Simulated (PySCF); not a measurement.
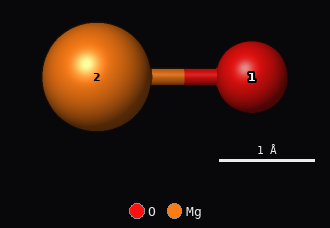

Figure 1. The structure (ball-and-stick view, seen on its broad side; atoms are numbered from 1 in the order of the input). Sticks mark near contacts. Bond lengths as drawn: Mg–O 1.64 Å.

**Single-point calculation of MgO**

- system: MgO (magnesium oxide), multiplicity 3
- method: SVWN5/STO-3G, UKS (PySCF 2.14.0)

The geometry is that of the parent species in another charge or spin state. The geometry comes from this level: GFN2-xTB.

Input (input.py):
```python
from pyscf import gto, dft

system = gto.M(
    atom='''
O      0.000000     0.000000     0.000000
Mg     0.000000     0.000000     3.102874
''',
    charge=0,
    verbose=4,
    spin=2,
    basis='sto-3g',
    max_memory=1860,
    unit='bohr',
)

ks = dft.UKS(system)
ks.xc = 'svwn'
ks.conv_tol = 1e-10
ks.grids.level = 5
ks.kernel()
if not ks.converged:
    ks = ks.newton().run(ks.mo_coeff, ks.mo_occ)

e_tot = ks.e_tot
print('E(%s) = %.9f' % ('SVWN5', e_tot))
```

Launch command:
```bash
OMP_NUM_THREADS=1 python input.py
```

Log:
```
PySCF version 2.14.0

[INPUT] num. atoms = 2
[INPUT] num. electrons = 20
[INPUT] charge = 0
[INPUT] spin (= nelec alpha-beta = 2S) = 2
[INPUT] symmetry False subgroup None
[INPUT] Mole.unit = bohr
[INPUT] Symbol           X                Y                Z      unit          X                Y                Z       unit  Magmom
[INPUT]  1 O      0.000000000000   0.000000000000   0.000000000000 AA    0.000000000000   0.000000000000   0.000000000000 Bohr   0.0
[INPUT]  2 Mg     0.000000000000   0.000000000000   1.641970209156 AA    0.000000000000   0.000000000000   3.102874000000 Bohr   0.0

nuclear repulsion = 30.9390584342129
number of shells = 8
number of NR pGTOs = 42
number of NR cGTOs = 14
basis = sto-3g
ecp = {}

******** <class 'pyscf.dft.uks.UKS'> ********
method = UKS
initial guess = minao
damping factor = 0
level_shift factor = 0
DIIS = <class 'pyscf.scf.diis.CDIIS'>
diis_start_cycle = 1
diis_space = 8
diis_damp = 0
SCF conv_tol = 1e-10
SCF conv_tol_grad = None
SCF max_cycles = 50
direct_scf = True
direct_scf_tol = 1e-13
number electrons alpha = 11  beta = 9
XC library pyscf.dft.libxc version 7.0.0
    S. Lehtola, C. Steigemann, M. J.T. Oliveira, and M. A.L. Marques.,  SoftwareX 7, 1–5 (2018)
XC functionals = svwn
    P. A. M. Dirac.,  Math. Proc. Cambridge Philos. Soc. 26, 376 (1930)
    F. Bloch.,  Z. Phys. 57, 545 (1929)
    S. H. Vosko, L. Wilk, and M. Nusair.,  Can. J. Phys. 58, 1200 (1980)
radial grids:
    Treutler-Ahlrichs [JCP 102, 346 (1995); DOI:10.1063/1.469408] (M4) radial grids

becke partition: Becke, JCP 88, 2547 (1988); DOI:10.1063/1.454033
pruning grids: <function nwchem_prune>
grids dens level: 5
symmetrized grids: False
atomic radii adjust function: <function treutler_atomic_radii_adjust>
small_rho_cutoff = 0
Set gradient conv threshold to 1e-05
tot grids = 84624
init E= -270.023728762487
  alpha nocc = 11  HOMO = -0.0542117758689166  LUMO = 0.181669892955049

WARN: beta  nocc = 9  HOMO -0.393862645119901 >= LUMO -0.393862645119898

WARN: HOMO -0.0542117758689166 >= LUMO -0.393862645119898

cycle= 1 E= -269.951535692259  delta_E= 0.0722  |g|= 0.298  |ddm|= 1.69
  alpha nocc = 11  HOMO = 0.154049699609638  LUMO = 0.366356918122604
  beta  nocc = 9  HOMO = 0.171234709740365  LUMO = 0.177147959883014
  HOMO = 0.17123470974  LUMO = 0.177147959883  gap/eV = 0.16091
cycle= 2 E= -268.935959020509  delta_E= 1.02  |g|= 1.33  |ddm|= 2.47
  alpha nocc = 11  HOMO = 0.0911511033911979  LUMO = 0.3606494955982
  beta  nocc = 9  HOMO = 0.0638877443930884  LUMO = 0.0690628023996761

WARN: HOMO 0.0911511033911979 >= LUMO 0.0690628023996761

cycle= 3 E= -270.01258508369  delta_E= -1.08  |g|= 0.208  |ddm|=  1.4
  alpha nocc = 11  HOMO = 0.0874907203559189  LUMO = 0.363796573000489
  beta  nocc = 9  HOMO = 0.0328650497984904  LUMO = 0.0343465720732739

WARN: HOMO 0.0874907203559189 >= LUMO 0.0343465720732739

cycle= 4 E= -270.04502268295  delta_E= -0.0324  |g|= 0.0366  |ddm|=  1.4
  alpha nocc = 11  HOMO = 0.0882730089010928  LUMO = 0.364397272046959
  beta  nocc = 9  HOMO = 0.0223046140816268  LUMO = 0.0254660743829719

WARN: HOMO 0.0882730089010928 >= LUMO 0.0254660743829719

cycle= 5 E= -270.045726967543  delta_E= -0.000704  |g|= 0.0214  |ddm|= 1.38
  alpha nocc = 11  HOMO = 0.0885341200408886  LUMO = 0.365043256307799

WARN: beta  nocc = 9  HOMO 0.0225685442290741 >= LUMO 0.0228606841133532

WARN: HOMO 0.0885341200408886 >= LUMO 0.0228606841133532

cycle= 6 E= -270.046430371896  delta_E= -0.000703  |g|= 0.0133  |ddm|= 1.37
  alpha nocc = 11  HOMO = 0.0886506005637994  LUMO = 0.365295569124414

WARN: beta  nocc = 9  HOMO 0.0232548778797819 >= LUMO 0.0237409297165444

WARN: HOMO 0.0886506005637994 >= LUMO 0.0237409297165444

cycle= 7 E= -270.046260812038  delta_E= 0.00017  |g|= 0.0155  |ddm|= 1.37
  alpha nocc = 11  HOMO = 0.0886366566858914  LUMO = 0.365350698557793

WARN: beta  nocc = 9  HOMO 0.023267459409088 >= LUMO 0.0233886421563467

WARN: HOMO 0.0886366566858914 >= LUMO 0.0233886421563467

cycle= 8 E= -270.046411909249  delta_E= -0.000151  |g|= 0.0135  |ddm|= 1.37
  alpha nocc = 11  HOMO = 0.0886323172992874  LUMO = 0.365364691883246

WARN: beta  nocc = 9  HOMO 0.0232941821017511 >= LUMO 0.0233326987831658

WARN: HOMO 0.0886323172992874 >= LUMO 0.0233326987831658

cycle= 9 E= -270.046441830165  delta_E= -2.99e-05  |g|= 0.013  |ddm|= 0.00721
  alpha nocc = 11  HOMO = 0.088632454756043  LUMO = 0.36536720370785

WARN: beta  nocc = 9  HOMO 0.0232995173570673 >= LUMO 0.023327398301687

WARN: HOMO 0.088632454756043 >= LUMO 0.023327398301687

cycle= 10 E= -270.046445757369  delta_E= -3.93e-06  |g|= 0.013  |ddm|= 0.109
  alpha nocc = 11  HOMO = 0.0886346910081478  LUMO = 0.36527826868805

WARN: beta  nocc = 9  HOMO 0.0230445875476948 >= LUMO 0.0234742136516678

WARN: HOMO 0.0886346910081478 >= LUMO 0.0234742136516678

[... cycles 11 to 40 left out ...]
cycle= 41 E= -270.045946454167  delta_E= -6.22e-05  |g|= 0.0189  |ddm|= 1.37
  alpha nocc = 11  HOMO = 0.088634877839326  LUMO = 0.365206055681514

WARN: beta  nocc = 9  HOMO 0.0230682926001179 >= LUMO 0.0236579639427059

WARN: HOMO 0.088634877839326 >= LUMO 0.0236579639427059

cycle= 42 E= -270.046216880277  delta_E= -0.00027  |g|= 0.016  |ddm|= 0.0435
  alpha nocc = 11  HOMO = 0.0886367007731796  LUMO = 0.365239935185185

WARN: beta  nocc = 9  HOMO 0.0230751919391535 >= LUMO 0.0235506168871573

WARN: HOMO 0.0886367007731796 >= LUMO 0.0235506168871573

cycle= 43 E= -270.046270028728  delta_E= -5.31e-05  |g|= 0.0153  |ddm|= 1.37
  alpha nocc = 11  HOMO = 0.0886364943330207  LUMO = 0.365292412978575

WARN: beta  nocc = 9  HOMO 0.0231126761707486 >= LUMO 0.0234392429541161

WARN: HOMO 0.0886364943330207 >= LUMO 0.0234392429541161

cycle= 44 E= -270.046329998818  delta_E= -6e-05  |g|= 0.0146  |ddm|= 0.176
  alpha nocc = 11  HOMO = 0.0886364798451655  LUMO = 0.365282118797836

WARN: beta  nocc = 9  HOMO 0.0231101611191851 >= LUMO 0.0234656807839271

WARN: HOMO 0.0886364798451655 >= LUMO 0.0234656807839271

cycle= 45 E= -270.046318265531  delta_E= 1.17e-05  |g|= 0.0147  |ddm|= 0.0282
  alpha nocc = 11  HOMO = 0.088636791424452  LUMO = 0.365317285410445

WARN: beta  nocc = 9  HOMO 0.0231802115463873 >= LUMO 0.0233876983019289

WARN: HOMO 0.088636791424452 >= LUMO 0.0233876983019289

cycle= 46 E= -270.046377628097  delta_E= -5.94e-05  |g|= 0.0139  |ddm|= 0.0082
  alpha nocc = 11  HOMO = 0.0886436044905518  LUMO = 0.365155607974415
  beta  nocc = 9  HOMO = 0.0225062193571619  LUMO = 0.0237250333189881

WARN: HOMO 0.0886436044905518 >= LUMO 0.0237250333189881

cycle= 47 E= -270.045907373094  delta_E= 0.00047  |g|= 0.0193  |ddm|= 1.37
  alpha nocc = 11  HOMO = 0.0886451362337469  LUMO = 0.364978712219801
  beta  nocc = 9  HOMO = 0.0219684004388687  LUMO = 0.0240937719711384

WARN: HOMO 0.0886451362337469 >= LUMO 0.0240937719711384

cycle= 48 E= -270.045348967807  delta_E= 0.000558  |g|= 0.0242  |ddm|= 0.0221
  alpha nocc = 11  HOMO = 0.0886351998057096  LUMO = 0.365101010789601
  beta  nocc = 9  HOMO = 0.0225536055038075  LUMO = 0.0238831795569469

WARN: HOMO 0.0886351998057096 >= LUMO 0.0238831795569469

cycle= 49 E= -270.045844732646  delta_E= -0.000496  |g|= 0.0199  |ddm|= 0.0983
  alpha nocc = 11  HOMO = 0.088632854353222  LUMO = 0.36531167614985

WARN: beta  nocc = 9  HOMO 0.0229899632270871 >= LUMO 0.0233884438229172

WARN: HOMO 0.088632854353222 >= LUMO 0.0233884438229172

cycle= 50 E= -270.046299267462  delta_E= -0.000455  |g|= 0.015  |ddm|= 0.839
```

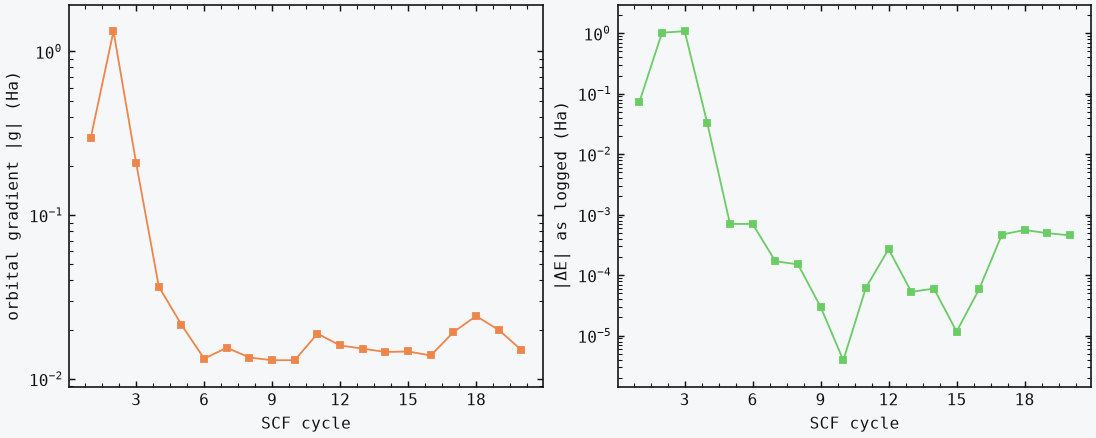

Figure 2. Convergence of the self-consistent field: orbital gradient |g| and size of the energy change against the SCF cycle. All cycles printed in the log are drawn one after another.

```
SCF not converged.
SCF energy = -270.046299267462 after 50 cycles  <S^2> = 2.0028698  2S+1 = 3.0019126

******** <class 'pyscf.soscf.newton_ah.SecondOrderUKS'> ********
method = SecondOrderUKS
initial guess = minao
damping factor = 0
level_shift factor = 0
DIIS = <class 'pyscf.scf.diis.CDIIS'>
diis_start_cycle = 1
diis_space = 8
diis_damp = 0
SCF conv_tol = 1e-10
SCF conv_tol_grad = None
SCF max_cycles = 50
direct_scf = True
direct_scf_tol = 1e-13
number electrons alpha = 11  beta = 9
XC library pyscf.dft.libxc version 7.0.0
    S. Lehtola, C. Steigemann, M. J.T. Oliveira, and M. A.L. Marques.,  SoftwareX 7, 1–5 (2018)
XC functionals = svwn
    P. A. M. Dirac.,  Math. Proc. Cambridge Philos. Soc. 26, 376 (1930)
    F. Bloch.,  Z. Phys. 57, 545 (1929)
    S. H. Vosko, L. Wilk, and M. Nusair.,  Can. J. Phys. 58, 1200 (1980)
radial grids:
    Treutler-Ahlrichs [JCP 102, 346 (1995); DOI:10.1063/1.469408] (M4) radial grids

becke partition: Becke, JCP 88, 2547 (1988); DOI:10.1063/1.454033
pruning grids: <function nwchem_prune>
grids dens level: 5
symmetrized grids: False
atomic radii adjust function: <function treutler_atomic_radii_adjust>
small_rho_cutoff = 0
******** <class 'pyscf.dft.uks.UKS'> Newton solver flags ********
SCF tol = 1e-10
conv_tol_grad = None
max. SCF cycles = 50
direct_scf = True
direct_scf_tol = 1e-13
max_cycle_inner = 12
max_stepsize = 0.05
ah_start_tol = 1e+09
ah_level_shift = 0
ah_conv_tol = 1e-12
ah_lindep = 1e-14
ah_start_cycle = 1
ah_max_cycle = 40
ah_grad_trust_region = 2.5
kf_interval = 4
kf_trust_region = 5
canonicalization = True
Set conv_tol_grad to 1e-05
  alpha nocc = 11  HOMO = 0.0886179476657763  LUMO = 0.365049261539651
  beta  nocc = 9  HOMO = 0.0211970214506984  LUMO = 0.0256696197125339

WARN: HOMO 0.0886179476657763 >= LUMO 0.0256696197125339

Initial guess E= -270.046299267462  |g|= 0.0149674
macro= 0  E= -270.046895005206  delta_E= -0.000595738  |g|= 0.0149674  2 KF 5 JK
macro= 1  E= -270.046896272092  delta_E= -1.26689e-06  |g|= 0.00105468  1 KF 4 JK
macro= 2  E= -270.046896272092  delta_E= 1.13687e-13  |g|= 2.2138e-06  1 KF 2 JK
Canonicalize SCF orbitals
macro X = 3  E=-270.046896272092  |g|= 2.2138e-06  total 5 KF 15 JK

WARN: HOMO 0.08864672322765169 > LUMO 0.02154218171690545 was found in the canonicalized orbitals.

converged SCF energy = -270.046896272092  <S^2> = 2.0011723  2S+1 = 3.0007815
E(SVWN5) = -270.046896272
```

Results in brief:

| quantity | value |
| --- | --- |
| outcome | converged |
| total energy | −270.046896 hartree |
| basis functions | 14 |
| ⟨S²⟩ | 2.001 |
| dipole moment | 2.14 D |
| hardware | 1 thread of Arm Neoverse V2, 24 GiB of memory available, shared host |
| wall time | 4.2 s |
| peak memory | 0.15 GiB |

The record of the run, not the program, notes: logged alpha LUMO and gap are faulty.
